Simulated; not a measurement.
# Vibrations at H_i in ScOF (P2_1/c)

Aim: the vibrational modes that H_i brings to ScOF (P2_1/c) at charge +1. Model: a cell of 24 host atoms with 1 H put in, relaxed beforehand.

Method: plane-wave PAW DFT, PBEsol; finite-displacement force constants among the atoms nearest to a defect, the others at rest.

## Step 1: Starting point

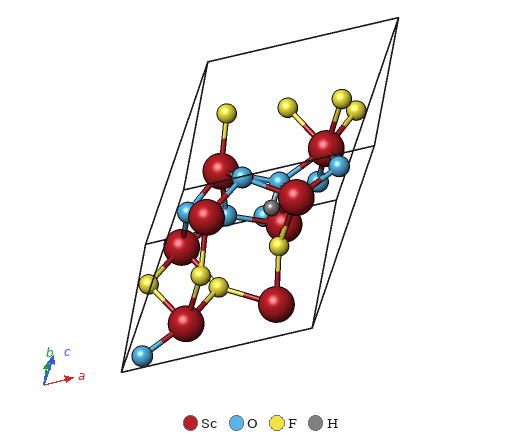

The starting structure, seen from a free direction (scandium red, oxygen blue, fluorine yellow, hydrogen grey).

The cell holds 25 atoms: 8 Sc, 8 O, 8 F and 1 H. Cell: a = 7.310 Å, b = 6.664 Å, c = 7.268 Å, α = 63.1°, β = 66.0°, γ = 62.5°. It derives from ScOF (space group P2_1/c). Nearest the centre at fractional (0.264, 0.115, 0.358): H25 at 0.63 Å, O15 at 0.88 Å, Sc1 at 1.65 Å, O11 at 2.00 Å, F21 at 2.03 Å, O9 at 2.11 Å, Sc3 at 2.24 Å, Sc5 at 2.29 Å. The cell carries charge +1.

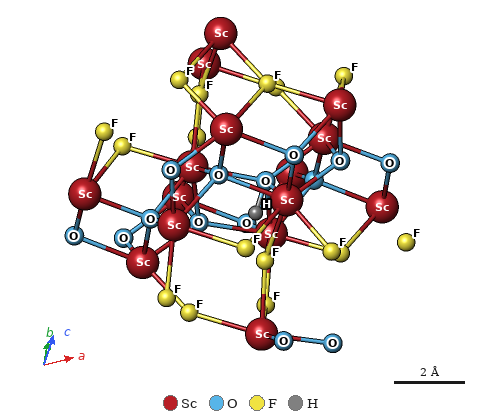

The atoms within 5 Å of the centre. Bonds to atoms that aren't drawn are left out.

The cell's shortest repeat is 6.7 Å.

## Step 2: Vibrational modes, charge +1

Displacing only the atoms next to the defect is far cheaper than the whole cell and serves for modes that stay there; each atom costs up to six self-consistent solves.

The 5 atoms nearest to the defect's light atom are displaced in turn, the others stay at rest.

The input, phon.qp1/input.yaml:

```yaml
crystal:
  lattice:
    - [-0.8992495, 5.12448978, 5.13529377]
    - [4.25451339, 0.0, 5.1297129]
    - [5.15376289, 5.12448978, -0.00558087]
  atoms:
    - { symbol: Sc, position: [0.01189384405, 0.2635175271, 0.44484044034] }
    - { symbol: Sc, position: [0.53068358183, 0.76180285318, 0.94085930631] }
    - { symbol: Sc, position: [0.43556958363, 0.75183401874, 0.55713028043] }
    - { symbol: Sc, position: [0.93792372167, 0.27917174244, 0.03418386388] }
    - { symbol: Sc, position: [0.47492955089, 0.26867795225, 0.03696081846] }
    - { symbol: Sc, position: [0.96234864161, 0.74803332865, 0.56591234659] }
    - { symbol: Sc, position: [0.05094751928, 0.73166925033, 0.97271300223] }
    - { symbol: Sc, position: [0.56350502622, 0.22381245078, 0.46307088057] }
    - { symbol: O, position: [0.10616315327, 0.90653317163, 0.63854866316] }
    - { symbol: O, position: [0.60174580951, 0.41074892158, 0.14032593398] }
    - { symbol: O, position: [0.13879882372, 0.35093893318, 0.10968846986] }
    - { symbol: O, position: [0.62992169555, 0.85386998384, 0.60915640601] }
    - { symbol: O, position: [0.38492987033, 0.60503330537, 0.86737525151] }
    - { symbol: O, position: [0.88614648918, 0.09951706897, 0.36402430183] }
    - { symbol: O, position: [0.35502265303, 0.14541338916, 0.3829084983] }
    - { symbol: O, position: [0.855769711, 0.65657605404, 0.89535847444] }
    - { symbol: F, position: [0.0298939804, 0.63626660205, 0.30836075578] }
    - { symbol: F, position: [0.5463502883, 0.13965067734, 0.79792902042] }
    - { symbol: F, position: [0.29715587131, 0.51045232662, 0.54995399212] }
    - { symbol: F, position: [0.79364748916, 0.02737670279, 0.04331740921] }
    - { symbol: F, position: [0.44397164034, 0.86587627312, 0.20892818342] }
    - { symbol: F, position: [0.94474211482, 0.36831599874, 0.70373856692] }
    - { symbol: F, position: [0.19423361005, 0.9850397836, 0.9596206793] }
    - { symbol: F, position: [0.68845266252, 0.47563374296, 0.46420709833] }
    - { symbol: H, position: [0.34833571393, 0.05149887793, 0.31019549909] }
  host:
    repeats: [1, 1, 1]
    atoms:
      - { symbol: Sc, position: [0.03416326, 0.2538714, 0.43785732] }
      - { symbol: Sc, position: [0.53416326, 0.7538714, 0.93785732] }
      # ... 22 more atoms of the perfect host
total_charge: 1
basis:
  ecutwfc: 420
  xc_grid: 2
hamiltonian:
  xc: pbesol
kpoints:
  mp_grid: { grid: [1, 1, 1] }
scf:
  occupations: { method: fermi_dirac, width: 0.01 }
  max_iter: 60
output: {}
checkpoint:
  read: "../qp1.relax_smeared.run"
  write: "../phon.qp1.run"
  compress: false
  write_wavefunctions: false
  write_every: 100000
phonons:
  supercell: [1, 1, 1]
  displaced_sites: [2, 4, 14, 20, 24]
```

On the command line:

```
dft run input.yaml --threads 4 --pin off --max-ram 7536MiB --backend cpu --events-out ev --progress --plain --runs-dir out
```

Numbers of over 12 decimals in the logs are rounded to 6 here.

Output:

```text
[... repeated set-up lines and file paths are left out, and long positions are rounded to six places ...]
Engine: dft, x86_64-unknown-linux-gnu
Pseudopotentials: kind: paw
Pseudopotential: Sc, paw, valence charge 11, recommended cutoff 420 eV (normal), Sc.paw
Pseudopotential: O, paw, valence charge 6, recommended cutoff 420 eV (normal), O.paw
Pseudopotential: F, paw, valence charge 7, recommended cutoff 420 eV (normal), F.paw
Pseudopotential: H, paw, valence charge 1, recommended cutoff 420 eV (normal), H.paw
Functional definition: PBEsol
  exchange = pbesol_x
  correlation = pbesol_c
Crystal: 25 atoms, lattice volume = 271.199 Å³
Basis set: ecut = 420 eV, 5315 PW (Γ), exchange–correlation on 100×90×100 points (8 copies of the dense FFT grid, shifted against one another)
Bands: 121, of which v1, the nominal top of the filled ones, is band 96 counted from 1 (95 counted from 0)
Symmetry: 1 space group operations
k-points: 1
Non-local potential: Sc, projectors of the file, l = 0: 3, l = 1: 2, l = 2: 3, l = 3: 1
Non-local potential: O, projectors of the file, l = 0: 2, l = 1: 2, l = 2: 1
Non-local potential: F, projectors of the file, l = 0: 2, l = 1: 2, l = 2: 1
Non-local potential: H, projectors of the file, l = 0: 2, l = 1: 1
PAW form: soft (Blöchl's): semilocal exchange-correlation on the pseudo side does not see the compensation charge
PAW frozen core: Sc, regenerated for the run's functional, and the local potential with it (the file was generated under x = pbe(κ = 0.804, μ = 0.219515), c = pbe(β = 0.066725))
PAW frozen core: O, regenerated for the run's functional, and the local potential with it (the file was generated under x = pbe(κ = 0.804, μ = 0.219515), c = pbe(β = 0.066725))
PAW frozen core: F, regenerated for the run's functional, and the local potential with it (the file was generated under x = pbe(κ = 0.804, μ = 0.219515), c = pbe(β = 0.066725))
PAW one-centre angular grid: Sc, 590 points (default); XC on 64 Gauss nodes
PAW one-centre angular grid: O, 110 points (default); XC on 64 Gauss nodes
PAW one-centre angular grid: F, 110 points (default); XC on 64 Gauss nodes
PAW one-centre angular grid: H, 110 points (default); XC on 64 Gauss nodes
Initial density: read from a saved state, or passed on in memory by an earlier SCF of this step, an earlier step, the calling program or the single point that the run made first
Initial wavefunctions: those read from a saved state, or passed on in memory by an earlier step or the calling program
Functional: x = pbesol(κ = 0.804, μ = 0.123457), c = pbesol(β = 0.046)
iter 1 solved again at ethr=5.18e-11 eV; its pass at ethr=3.10e-3 eV (dr2=9.95e-8 eV) is discarded
SCF iter   1: F=—  HF=-27854.006537 eV  |F-HF|=—  |Δ(HF+E_count)|=         —  Δρ=6.85e-6  dr2=9.96e-8  ethr=5.18e-11  ⟨swp⟩=4.0  Hψ=350  notcnv=0
preconditioner: auto → Resta (q_TF=auto, 2.576 Å⁻¹)  ε∞=3.9  [insulator: Δε(μ)=4.789 eV  Ē_g=17.640 eV  σ=0.010 eV  W_gap=1.00  n_scr=72 (ndim 8)  ℏωp=29.9 eV  f_vac=0.060  D(μ)=0.00/eV (n_scr^D=0)  ε∞_Penn≈3.9]
SCF iter   2: F=—  HF=-27854.006537 eV  |F-HF|=—  |Δ(HF+E_count)|=   3.83e-9  Δρ=2.83e-6  dr2=2.78e-8  ethr=5.18e-11  ⟨swp⟩=2.0  Hψ=185  notcnv=0
SCF iter   3: F=—  HF=-27854.006537 eV  |F-HF|=—  |Δ(HF+E_count)|=   3.31e-9  Δρ=1.75e-6  dr2=1.15e-8  ethr=1.45e-11  ⟨swp⟩=2.0  Hψ=169  notcnv=0
SCF iter   4: F=—  HF=-27854.006537 eV  |F-HF|=—  |Δ(HF+E_count)|=   3.64e-9  Δρ=7.48e-7  dr2=1.21e-9  ethr=5.99e-12  ⟨swp⟩=2.0  Hψ=185  notcnv=0
SCF iter   5: F=—  HF=-27854.006537 eV  |F-HF|=—  |Δ(HF+E_count)|=  1.71e-10  Δρ=2.04e-7  dr2=6.83e-11  ethr=1.00e-12  ⟨swp⟩=2.0  Hψ=185  notcnv=0
SCF iter   6: F=-27854.006537 eV  HF=-27854.006537 eV  |F-HF|=0.00e0  |Δ(HF+E_count)|=  4.73e-11  Δρ=5.35e-8  dr2=7.30e-12  ethr=1.00e-12  ⟨swp⟩=4.0  Hψ=362  notcnv=0
SCF 1 converged in 6 iterations: F = -27854.006537 eV  dr2 = 7.30e-12
[...]
SCF 6 converged in 9 iterations: F = -27854.006504 eV  dr2 = 1.37e-12
[...]
SCF 7 converged in 6 iterations: F = -27854.006485 eV  dr2 = 1.46e-12
[...]
SCF 8 converged in 10 iterations: F = -27854.006446 eV  dr2 = 1.35e-12
[...]
SCF 9 converged in 5 iterations: F = -27854.006462 eV  dr2 = 1.66e-12
[...]
SCF 10 converged in 9 iterations: F = -27854.006476 eV  dr2 = 3.88e-12
[...]
SCF 11 converged in 5 iterations: F = -27854.006488 eV  dr2 = 2.45e-12
[...]
SCF 12 converged in 9 iterations: F = -27854.006475 eV  dr2 = 2.33e-12
[...]
SCF 13 converged in 5 iterations: F = -27854.006475 eV  dr2 = 2.18e-12
[...]
SCF 14 converged in 10 iterations: F = -27854.006471 eV  dr2 = 9.78e-13
[...]
SCF 27 converged in 6 iterations: F = -27854.006486 eV  dr2 = 2.68e-12
[...]
SCF 28 converged in 10 iterations: F = -27854.006476 eV  dr2 = 1.23e-12
[...]
SCF 29 converged in 5 iterations: F = -27854.006489 eV  dr2 = 2.10e-12
[...]
SCF 30 converged in 10 iterations: F = -27854.006486 eV  dr2 = 1.26e-12
[...]
SCF 31 converged in 5 iterations: F = -27854.006467 eV  dr2 = 2.58e-12
SCF converged after 6 iterations
Free energy (F): -27854.006537 eV
Harris-Foulkes:  -27854.006537 eV  (|F-HF|=0.00e0)
Internal energy: -27854.006537 eV  (E = F + TS)
E sigma→0 (E₀):  -27854.006537 eV
Fermi energy:    9.754837 eV
--- Per-component energies (eV) ---
  E_band       = -1414.354555
  E_kinetic    = 5171.377759
  E_local      = -13031.107175  (includes V_loc(G=0)·N_el)
  E_nonlocal   = 1608.418384
  E_hartree    = 4586.909357
  E_xc         = -2060.250462
  E_vxc        = -2616.556077  (∫ρ·V_xc dr)
  E_paw        = -10212.493189  (= ΣΔE_a)
  E_vpaw       = -1720.341128  (= ΣTr[D̂ρ^β])
  E_aug_tail   = 0.035043  (compensation charges beyond the density's cutoff)
  E_ewald      = -13918.550297
  E_core_change = 1.654045  (= ΣΔE_core)
  E_smearing   = -0.000000  (= −TS)
  E_closure    = 0.000000  (closes the sum)
  E_deformation_potential = 17.932861  (in the stress; not in F)
  Σ components = -27854.006537   (vs F -27854.006537, Δ=0.00e0)
--- Forces (eV/Å), atoms counted from 1 ---
  atom   1  Sc     0.00090113    -0.00294378    -0.00088853
  atom   2  Sc    -0.00422895    -0.00280915     0.00218265
  atom   3  Sc    -0.00408286     0.00476270    -0.00097407
  [... 1 atom left out ...]
  atom   5  Sc    -0.00022118    -0.00256263     0.00376741
  [... 3 atoms left out ...]
  atom   9  O     -0.00057718     0.00010795     0.00054453
  [... 1 atom left out ...]
  atom  11  O      0.00097970     0.00215952    -0.00165832
  [... 2 atoms left out ...]
  atom  14  O     -0.00114980     0.00150523     0.00113045
  atom  15  O     -0.00334827    -0.00235684     0.00006363
  [... 1 atom left out ...]
  atom  17  F     -0.00059075    -0.00035206    -0.00028696
  [... 3 atoms left out ...]
  atom  21  F      0.00121866     0.00043974    -0.00466334
  [... 3 atoms left out ...]
  atom  25  H      0.00578084     0.00058097     0.00378073
  max |Σ_I F_I| component: 3.12e-6 eV/Å
--- Band table (eV) ---
  k-point 0: bands = ["-39.5540", "-39.5346", "-39.5126", "-39.4771", [... 113 left out ...] "13.8889", "13.9482", "14.0662", "14.0823"]
--- Phonons: 30 displaced members + reference (amplitude 0.0025 Å, Σ member SCF iterations 222) ---
  symmetry images taken by strict's conditions (phonons.symmetry_images: auto; settled by no image being taken that strict refuses)
  force constants formed among 5 of 25 sites (Sc 2, Sc 4, O 14, F 20, H 24); the other 20 at rest. The modes move the named sites alone.
  the frequencies, the zero-point energy and the sums are of the block with the acoustic sum rule laid on its rows. Row sums over every site: 4.4e-4 eV/Å² at the most
  transpose residual: 2.4e-4 eV/Å²
  largest component of a force at the reference: 5.8e-3 eV/Å on a named site, 4.2e-3 eV/Å on a site at rest
  frequencies among the named sites at Γ of the cell (cm⁻¹): 172.57 209.90 244.57 270.32 277.53 293.98 322.45 323.90 377.91 417.22 445.67 505.90 912.98 1515.78 2903.26
  unstable modes among the named sites: 0
  frequencies as built, with no sum rule (cm⁻¹): 172.57 209.89 244.57 270.32 277.53 293.98 322.45 323.90 377.91 417.22 445.67 505.90 912.95 1515.78 2903.25
  zero-point energy: 0.569952 eV/cell   skipped modes (ω ≤ 0): 0
  not written: the harmonic force-constant file, the file of eigenvectors (these modes' are written with the force constants), the density of states and the dispersion, which are of every site
```

It took 12 s on 4 threads of AMD EPYC 9R45, shared host; peak memory 0.62 GiB.

Frequencies (cm⁻¹): 173, 210, 245, 270, 278, 294, 322, 324, 378, 417, 446, 506, 913, 1516, 2903.

The highest modes, neighbours within 0.3 cm⁻¹ together, with the atoms that hold the largest share of the mass-weighted motion:

| mode (cm⁻¹) | modes | mostly on | share |
| --- | --- | --- | --- |
| 2903 | 1 | H25 | 0.93 |
| 1516 | 1 | H25 | 0.99 |
| 913 | 1 | H25 | 0.93 |
| 506 | 1 | O15 | 0.52 |
| 446 | 1 | O15 | 0.70 |
| 417 | 1 | O15 | 0.87 |
| 378 | 1 | 2 Sc atoms | 0.79 |
| 324 | 1 | Sc3 | 0.85 |
| 322 | 1 | 2 Sc atoms | 0.89 |
| 294 | 1 | 2 Sc atoms | 0.96 |
| 278 | 1 | 2 Sc atoms | 0.94 |
| 270 | 1 | F21 | 0.52 |

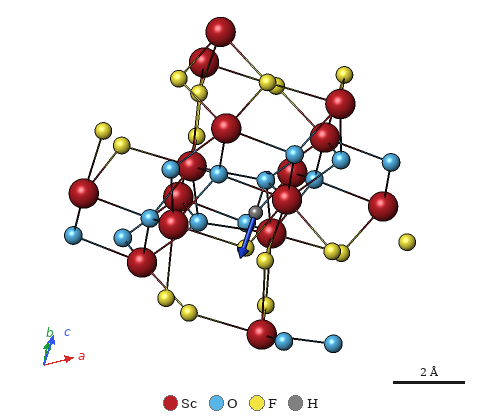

Displacements in the mode at 2903 cm⁻¹; arrows are exaggerated. Bonds to atoms that aren't drawn are left out.

The same force constants with one atom's mass changed (harmonic; one of equivalent atoms and modes; a selection: the three modes with most weight on each atom were tried, and rows pass where the shift fits the atom's share). 0.113 u is the muon, whose zero-point motion makes the harmonic value poor.

| atom | mass (u) | new mass (u) | mode (cm⁻¹) | with the new mass (cm⁻¹) | old over new |
| --- | --- | --- | --- | --- | --- |
| H25 | 1.008 | 0.113 | 2903 | 8398 | 0.346 |
| H25 | 1.008 | 0.113 | 1516 | 4492 | 0.337 |
| H25 | 1.008 | 0.113 | 913 | 2652 | 0.344 |
| H25 | 1.008 | 2.014 | 2903 | 2123 | 1.367 |
| H25 | 1.008 | 2.014 | 1516 | 1080 | 1.404 |
| H25 | 1.008 | 2.014 | 913 | 673 | 1.357 |
| H25 | 1.008 | 3.016 | 2903 | 1791 | 1.621 |
| H25 | 1.008 | 3.016 | 1516 | 889 | 1.705 |
| H25 | 1.008 | 3.016 | 913 | 580 | 1.574 |
| O15 | 15.999 | 17.999 | 506 | 492 | 1.029 |
| O15 | 15.999 | 17.999 | 446 | 428 | 1.041 |
| O15 | 15.999 | 17.999 | 417 | 398 | 1.049 |

## Step 3: Results

```
atoms displaced      : 5
highest modes        : 2903, 1516, 913, 506 cm⁻¹
highest mode lies on : H25, share 0.93
```

What this shows: The highest mode among the displaced atoms lies at 2903 cm⁻¹, with a share of 0.93 on H25. More than 3 % above the host's highest zone-centre mode (717 cm⁻¹, from a linear-response run of the host's unit cell, which may be at another functional or a lower cutoff, so it is good to some per cent) lie 2903 cm⁻¹ (H25), 1516 cm⁻¹ (H25), 913 cm⁻¹ (H25). A mode above the host's spectrum can't spread into the crystal, and holding atoms can only lower the highest mode, so that one is local unless the host has higher modes off the zone centre. In the relaxed cell the nearest neighbours of H25 are O15 at 1.01 Å, F21 at 1.47 Å and Sc5 at 2.01 Å. Deuterium moves the 2903 cm⁻¹ mode to 2123 cm⁻¹, a ratio of 1.367 against √2 = 1.414 for a hydrogen on a fixed wall. These values are harmonic: anharmonicity lowers a free stretch of hydrogen by some per cent, and for hydrogen in a short hydrogen bond or a bridge it is much larger. Limits: harmonic modes at zero temperature, the far atoms held, one cell of 25 atoms sampled at the zone centre, and PBEsol's own bond lengths, which move frequencies by a few per cent.

[Logs are printed without paths, hosts, clocks, repeated set-up lines and the standing remarks that a program may print on its own settings, such as how far it seeks lower states.]

[Hosts, paths, dates, database ids (printed as entryN), source tags and the programs' standing remarks are cut or masked in the printed files.]

[For some hosts the program warned that the k-mesh of the response run may be too coarse for force constants and the static dielectric constant; such warnings are not shown here.]
